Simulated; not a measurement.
Run report: VCl2O, single-point calculation

VCl2O (Immm, 4 atoms in the cell), computed with DFT PBE+U, scalar-relativistic, plane waves, PAW, Ueff = 3.25 eV on V d, no spin polarisation.

The structure derives from a Materials Project entry. It belongs to a series of runs on one base structure; here: volume nm: 1.04 V/V0. Figures and captions count atoms from 1; the log counts them from 0 in places.

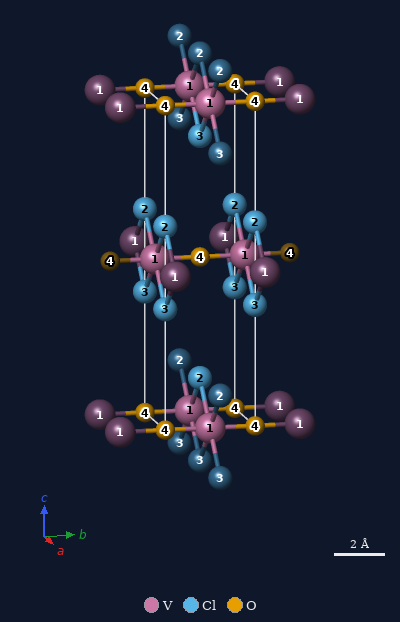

The structure as given in the input (ball-and-stick view of the cell 2 times as large as that of the calculation, set on its symmetry axes, seen slightly off an axis; neighbours outside the cell are drawn fainter; atoms are numbered from 1 in the order of the input). An atom can appear more than once, as a periodic image. Near neighbours in the periodic cell (some may lie outside the picture): V has 4 Cl at 2.45 Å and 2 O at 1.85 Å; Cl has 2 V at 2.45 Å; O has 2 V at 1.85 Å.

## Input file
```yaml
crystal:
  lattice:
    - [-1.7820906544, 1.8450443271, 6.6306713631]
    - [1.7820906544, -1.8450443271, 6.6306713631]
    - [1.7820906544, 1.8450443271, -6.6306713631]
  atoms:
    - { symbol: V, position: [0.5, 0.0, 0.5] }
    - { symbol: Cl, position: [0.627182, 0.627182, 0.0] }
    - { symbol: Cl, position: [0.372818, 0.372818, 0.0] }
    - { symbol: O, position: [0.0, 0.0, 0.0] }
basis:
  ecutwfc: 420
kpoints:
  mp_grid: { grid: [10, 10, 10] }
hamiltonian:
  xc: pbe
  hubbard: { sites: [{ species: V, l: d, u_eff: 3.25 }] }
scf:
  occupations: { method: gaussian, width: 0.02 }
output:
  forces: true
  stress: true
  eigenvalues: true
  write_density: true
  write_potential: true
  elf: true
  volumetric_format: npy
```

Run on 1 thread of Intel Xeon @ 2.60GHz (Ice Lake), 24 GiB of memory available, shared host.

Launch command:
```bash
dft run input.yaml --threads 1 --pin off --max-ram 2560MiB --backend cpu --events-out ev --progress --plain --runs-dir out
```

## The program's output
```
basis.fft_grid_basis auto: the FFT boxes are laid along the combinations [[1, -1, 0], [0, 1, 0], [0, 1, 1]] of the cell's own vectors, 5.130, 7.110 and 3.564 Å long. The dense box has 36×48×24 points. Along the cell's own vectors, as sized, it would have 48×48×48, 2.67 times as many. Of the 8 symmetry operations that the crystal satisfies within crystal.symmetry.tolerance (time reversal apart; of a slab, those that keep its plane) the dense box along the cell's own vectors carries 8, and the one as laid loses 6 of those. basis.fft_grid_basis: typed keeps the cell's own vectors: state it where this run's energies or levels are differenced outside the engine with another run's, or held beside a run that keeps those vectors. Those combinations have planes normal to reciprocal vector 3, as the cell's own vectors have. Each planar average written beside output.write_density, output.write_potential has a row for each plane of the box: 24. The volumetric files lie along those combinations, not along the cell's own vectors: a cube or XSF file states them, and fields.json those of NumPy files.
V: projections on atomic orbitals take those of the free atom [Ne] 3s2 3p6 3d3 4s2, of charge +0.00 (hamiltonian.pseudopotentials.projection_atoms); the dataset's partial waves leave at most 5.8e-7 of an orbital's norm unspanned inside its sphere
Cl: projections on atomic orbitals take those of the free atom [Ne] 3s2 3p5, of charge +0.00 (hamiltonian.pseudopotentials.projection_atoms); the dataset's partial waves leave at most 2.1e-7 of an orbital's norm unspanned inside its sphere
O: projections on atomic orbitals take those of the free atom [He] 2s2 2p4, of charge +0.00 (hamiltonian.pseudopotentials.projection_atoms); the dataset's partial waves leave at most 1.9e-8 of an orbital's norm unspanned inside its sphere
Engine: dft, x86_64-unknown-linux-gnu
Pseudopotentials: kind: paw
Pseudopotential: V, paw, valence charge 13, recommended cutoff 420 eV (normal), V.paw
Pseudopotential: Cl, paw, valence charge 7, recommended cutoff 420 eV (normal), Cl.paw
Pseudopotential: O, paw, valence charge 6, recommended cutoff 420 eV (normal), O.paw
Functional definition: PBE
  parameter kappa = 0.804
  parameter beta = 0.06672455060314922
  exchange = pbe_x(kappa = kappa, mu = beta*pi^2/3)
  correlation = pbe_c(beta = beta)
Crystal: 4 atoms, lattice volume = 87.208 Å³
Basis set: ecut = 420 eV, 1689 PW (Γ), FFT grids on a1−a2, a2, a2+a3, exchange–correlation on 72×96×48 points (8 copies of the dense FFT grid, shifted against one another)
Bands: 21, of which v1, the nominal top of the filled ones, is band 17 counted from 1 (16 counted from 0)
Symmetry: 8 space group operations
Space group: Immm (ITA 71), of the structure as read, at distance tolerance 4.4e-5 Å
k-points: 171 of 1000
Non-local potential: V, projectors of the file, l = 0: 3, l = 1: 2, l = 2: 3, l = 3: 1
Non-local potential: Cl, projectors of the file, l = 0: 2, l = 1: 2, l = 2: 2
Non-local potential: O, projectors of the file, l = 0: 2, l = 1: 2, l = 2: 1
PAW form: soft (Blöchl's): semilocal exchange-correlation on the pseudo side does not see the compensation charge
PAW one-centre angular grid: V, 590 points (default); XC on 64 Gauss nodes
PAW one-centre angular grid: Cl, 110 points (default); XC on 64 Gauss nodes
PAW one-centre angular grid: O, 110 points (default); XC on 64 Gauss nodes
Initial density: superposition of atomic densities (chi_scale 0.1, normalization cell, long waves of neutral atoms under a Hubbard term (reshape's long-wave potential 0.18 eV rms, cloud 2.55 Å wide))
Initial wavefunctions: pseudopotential atomic-orbital guess
Functional: x = pbe(κ = 0.804, μ = 0.2195149727645171), c = pbe(β = 0.06672455060314922)
SCF iter   1: F=—  HF=-5642.027729 eV  |F-HF|=—  |Δ(HF+E_count)|=         —  Δρ=1.95e-1  dr2=6.42e1  ethr=3.10e-3  ⟨swp⟩=6.5  Hψ=17045  notcnv=0
preconditioner: auto → LDOS  [metal: Δε(μ)=0.005 eV  Ē_g=6.709 eV  σ=0.020 eV  W_gap=0.14  n_scr=20 (ndim 8)  ℏωp=19.9 eV  f_vac=0.153  D(μ)=11.56/eV (n_scr^D=162)  β→1.0]
SCF iter   2: F=—  HF=-5637.377485 eV  |F-HF|=—  |Δ(HF+E_count)|=    4.65e0  Δρ=1.28e-1  dr2=7.06e0  ethr=3.10e-3  ⟨swp⟩=4.0  Hψ=10906  notcnv=0  defer=17
SCF iter   3: F=—  HF=-5638.427545 eV  |F-HF|=—  |Δ(HF+E_count)|=    1.05e0  Δρ=8.07e-2  dr2=3.41e0  ethr=3.10e-3  ⟨swp⟩=3.0  Hψ=9172  notcnv=0  defer=7
SCF iter   4: F=—  HF=-5638.864670 eV  |F-HF|=—  |Δ(HF+E_count)|=   4.37e-1  Δρ=7.98e-2  dr2=3.25e0  ethr=3.10e-3  ⟨swp⟩=2.5  Hψ=7970  notcnv=0  defer=7
SCF iter   5: F=—  HF=-5638.734864 eV  |F-HF|=—  |Δ(HF+E_count)|=   1.30e-1  Δρ=4.50e-2  dr2=7.27e-1  ethr=3.10e-3  ⟨swp⟩=2.1  Hψ=7313  notcnv=0  defer=4
SCF iter   6: F=—  HF=-5638.843446 eV  |F-HF|=—  |Δ(HF+E_count)|=   1.09e-1  Δρ=2.32e-2  dr2=4.52e-1  ethr=2.20e-3  ⟨swp⟩=2.2  Hψ=6357  notcnv=0  defer=2
SCF iter   7: F=—  HF=-5638.884139 eV  |F-HF|=—  |Δ(HF+E_count)|=   4.07e-2  Δρ=1.88e-2  dr2=3.27e-1  ethr=1.37e-3  ⟨swp⟩=2.0  Hψ=5468  notcnv=0  defer=4
SCF iter   8: F=—  HF=-5638.894044 eV  |F-HF|=—  |Δ(HF+E_count)|=   9.91e-3  Δρ=1.06e-2  dr2=9.41e-2  ethr=9.91e-4  ⟨swp⟩=2.0  Hψ=4335  notcnv=0  defer=4
SCF iter   9: F=—  HF=-5638.911204 eV  |F-HF|=—  |Δ(HF+E_count)|=   1.72e-2  Δρ=3.16e-3  dr2=7.32e-3  ethr=2.85e-4  ⟨swp⟩=2.0  Hψ=4588  notcnv=0  defer=4
SCF iter  10: F=—  HF=-5638.913702 eV  |F-HF|=—  |Δ(HF+E_count)|=   2.50e-3  Δρ=6.21e-4  dr2=2.00e-4  ethr=2.22e-5  ⟨swp⟩=2.8  Hψ=7722  notcnv=0  defer=1
SCF iter  11: F=—  HF=-5638.913806 eV  |F-HF|=—  |Δ(HF+E_count)|=   1.04e-4  Δρ=3.05e-4  dr2=4.30e-5  ethr=6.06e-7  ⟨swp⟩=2.0  Hψ=5563  notcnv=0  defer=1
SCF iter  12: F=—  HF=-5638.913805 eV  |F-HF|=—  |Δ(HF+E_count)|=   1.18e-6  Δρ=2.33e-4  dr2=3.30e-5  ethr=1.30e-7  ⟨swp⟩=2.0  Hψ=5221  notcnv=0  defer=1
SCF iter  13: F=—  HF=-5638.913807 eV  |F-HF|=—  |Δ(HF+E_count)|=   1.76e-6  Δρ=1.53e-4  dr2=9.26e-6  ethr=9.99e-8  ⟨swp⟩=1.0  Hψ=3590  notcnv=0  defer=1
SCF iter  14: F=—  HF=-5638.913810 eV  |F-HF|=—  |Δ(HF+E_count)|=   2.74e-6  Δρ=8.84e-5  dr2=4.61e-6  ethr=2.81e-8  ⟨swp⟩=2.0  Hψ=5633  notcnv=0  defer=1
SCF iter  15: F=—  HF=-5638.913810 eV  |F-HF|=—  |Δ(HF+E_count)|=   2.88e-7  Δρ=3.30e-5  dr2=3.45e-7  ethr=1.40e-8  ⟨swp⟩=2.0  Hψ=4476  notcnv=0  defer=1
SCF iter  16: F=-5638.913810 eV  HF=-5638.913810 eV  |F-HF|=5.26e-8  |Δ(HF+E_count)|=   4.31e-7  Δρ=1.16e-5  dr2=4.91e-8  ethr=3.03e-10  ⟨swp⟩=9.0  Hψ=24063  notcnv=0
SCF 1 converged in 16 iterations: F = -5638.913810 eV  dr2 = 4.91e-8
  greatest PAW one-centre occupation: 1.000 electrons in one spin orbital (limit 2), on the V atom at site 0 (counted from 0), in its partial waves of l = 0
```

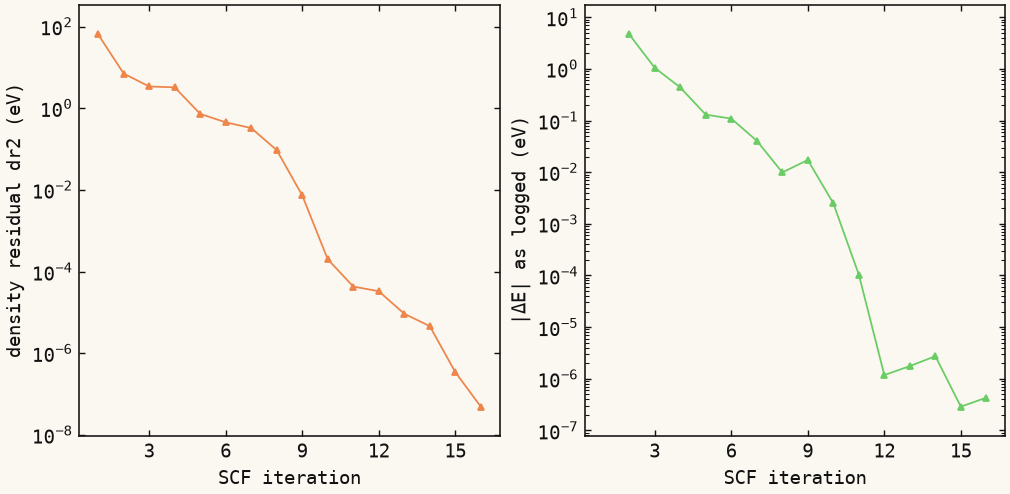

Convergence of the self-consistent field: density residual dr2 and size of the energy change against the SCF iteration. The residual falls at every step.

```
SCF converged after 16 iterations
Free energy (F): -5638.913810 eV
Harris-Foulkes:  -5638.913810 eV  (|F-HF|=5.26e-8)
Internal energy: -5638.913567 eV  (E = F + TS)
E sigma→0 (E₀):  -5638.913689 eV
Entropy (-TS):   -0.000244 eV (-0.061 meV/atom)
Fermi energy:    3.278197 eV
--- Per-component energies (eV) ---
  E_band       = -411.298668
  E_kinetic    = 824.071003
  E_local      = -3448.783953  (includes V_loc(G=0)·N_el)
  E_nonlocal   = 54.392366
  E_hartree    = 1438.371425
  E_xc         = -415.296105
  E_vxc        = -499.170823  (∫ρ·V_xc dr)
  E_hubbard    = 3.350671  (on-site DFT+U / exact-exchange correction)
  E_vhub       = 1.357006  (the Hubbard potential's part of the band-sum identity)
  E_paw        = -2584.831861  (= ΣΔE_a)
  E_vpaw       = -219.905244  (= ΣTr[D̂ρ^β])
  E_aug_tail   = 0.002821  (compensation charges beyond the density's cutoff)
  E_ewald      = -1510.189934
  E_smearing   = -0.000244  (= −TS)
  E_closure    = -0.000000  (closes the sum)
  Σ components = -5638.913810   (vs F -5638.913810, Δ=0.00e0)
--- Forces (eV/Å), atoms counted from 1 ---
  atom   1  V      0.00000000     0.00000000     0.00000000
  atom   2  Cl     0.00000000    -0.00000000    -0.27885729
  atom   3  Cl    -0.00000000     0.00000000     0.27885729
  atom   4  O      0.00000000     0.00000000     0.00000000
  max |Σ_I F_I| component: 3.47e-18 eV/Å
--- Stress (GPa, compression-positive) ---
       -6.565306       0.000000       0.000000
        0.000000      -7.665704      -0.000000
        0.000000      -0.000000      -1.538456
  P = ⅓ Tr σ = -5.2565 GPa (-52.565 kbar)
--- Band table (eV; the first three rows and the last of 171) ---
  k-point 0: bands = ["-62.5997", "-36.7323", "-36.2948", "-36.0424", "-14.7854", "-11.5268", "-11.1813", "-1.3225", "-0.1412", "-0.0313", "0.3577", "0.4977", "1.3599", "1.7280", "1.9501", "2.0538", "2.7123", "3.5921", "4.2586", "5.1444", "5.3987"]
  k-point 1: bands = ["-62.5995", "-36.7363", "-36.2970", "-36.0418", "-14.7012", "-11.4927", "-11.1587", "-1.2513", "-0.4616", "-0.1805", "0.1892", "0.3125", "1.3102", "1.4347", "1.8629", "1.9334", "2.9287", "3.8831", "4.3258", "5.3382", "5.5113"]
  k-point 2: bands = ["-62.5990", "-36.7468", "-36.3028", "-36.0400", "-14.4753", "-11.3970", "-11.1018", "-1.2418", "-1.0483", "-0.4840", "-0.2263", "0.1024", "0.4629", "1.1577", "1.7490", "1.9643", "3.1819", "4.4046", "4.6518", "5.2890", "6.2714"]
  k-point 170: bands = ["-62.5997", "-36.7323", "-36.2948", "-36.0424", "-14.7846", "-11.4561", "-11.2646", "-0.9425", "-0.1532", "0.0112", "0.2638", "0.3244", "1.2832", "1.4462", "1.9042", "1.9608", "2.7427", "3.5921", "4.2875", "5.3461", "5.4803"]
Occupation matrices written to [file]
```

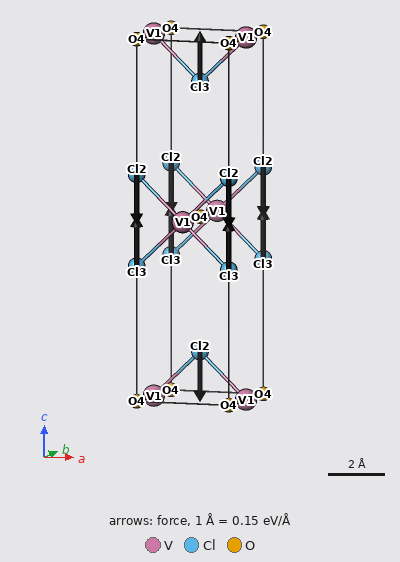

Forces on the atoms as black arrows (ball-and-stick view of the cell 2 times as large as that of the calculation, set on its symmetry axes, seen slightly off an axis; atoms are numbered from 1 in the order of the input). The largest act on Cl2, Cl3 (0.28 eV/Å). The geometry is not a stationary point of this energy.

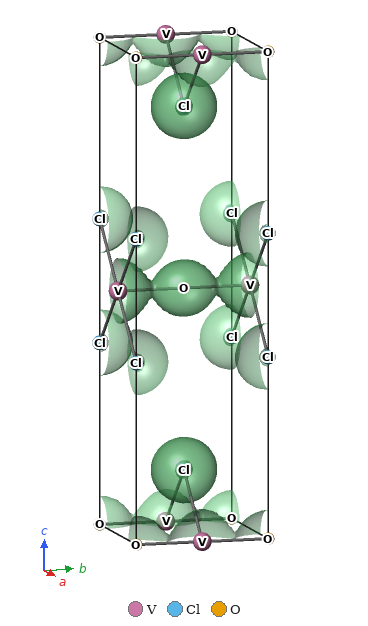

Isosurface of the valence electron density at 0.8 e/Å³ (green), seen slightly off an axis. Sticks mark near contacts. The outline is the cell set on symmetry axes. At this value the density is joined into chains; it holds about 65 % of the electrons treated as valence (semicore included). It is pinched off along the V–Cl (2.45 Å) contacts. On the grid the lowest density along these lines, outside the cores, is 0.92 e/Å³ (V–O, 1.85 Å) and 0.37 e/Å³ (V–Cl, 2.45 Å). In a PAW calculation such maps are meaningful between the atoms, not at the nuclei.

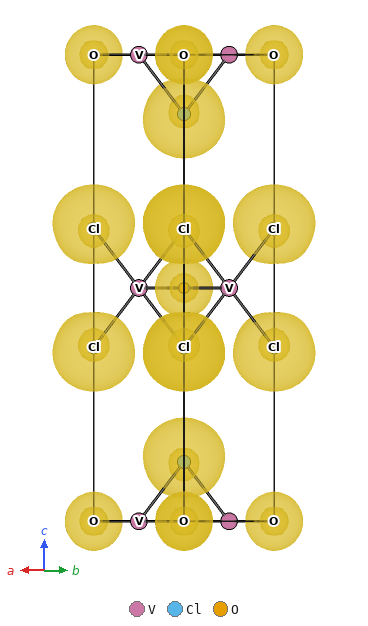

Isosurface of the electron localisation function at 0.75 (yellow), seen along [110]. Only the valence region is drawn (cores and ρ < 0.01 e/Å³ removed). Sticks mark near contacts. The outline is the cell set on symmetry axes. Values along the shortest contacts: V–O (1.85 Å): the ELF is about 0.20 at the midpoint (no shared pair; the contact is polar). V–Cl (2.45 Å): the ELF is about 0.45 at the midpoint; no shared pair; the contact is polar.

## Summary

```csv
quantity,value
outcome,converged
space group (tolerance 0.01 Å),Immm (71)
electrons treated,33
free energy,−5638.9138 eV
Fermi energy,3.278 eV
gap on the k-point mesh,none (metallic)
pressure,−5.26 GPa
largest force (length of the vector),0.279 eV/Å
wall time,31 s
peak memory,0.79 GiB
```

## Remarks

The run has no spin polarisation, so a magnetic state may lie lower.
